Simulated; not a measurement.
# Si on the Mg site in MgO: how the atoms around it move

Si on the Mg site in MgO, a crystal with space group Fm3̄m: charge state +1, in a supercell of 54 atoms whose total spin moment was set to 1 μB. The atoms were relaxed with r²SCAN.

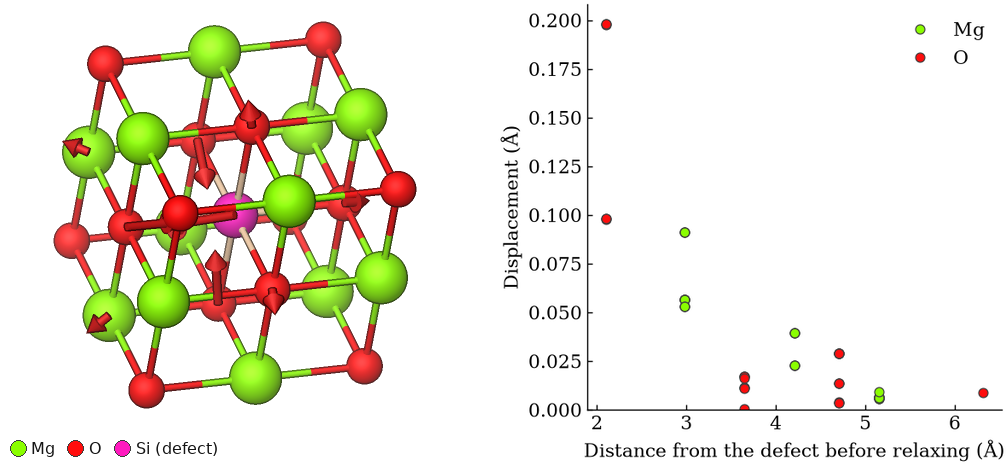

Left: the surroundings of the defect before relaxing, with arrows 6 times as long as the displacements. Right: how far each other atom moves.

The nearest neighbours of the Si atom are six O. Some of them move toward it and others away: O from 2.10 Å to 1.77–2.36 Å. Si itself leaves the site's centre by 0.27 Å. The largest displacement of another atom is 0.20 Å; beyond 4.5 Å, half the shortest distance between a defect and its periodic image, no atom moves by more than 0.03 Å.

Run time: 4.7 min on 4 threads of Arm Neoverse V1, shared host (relaxation of atoms, r2SCAN, spin-polarised, Mg26SiO27, 54 atoms, charge +1, k-mesh 1×1×1, cutoff 500 eV).
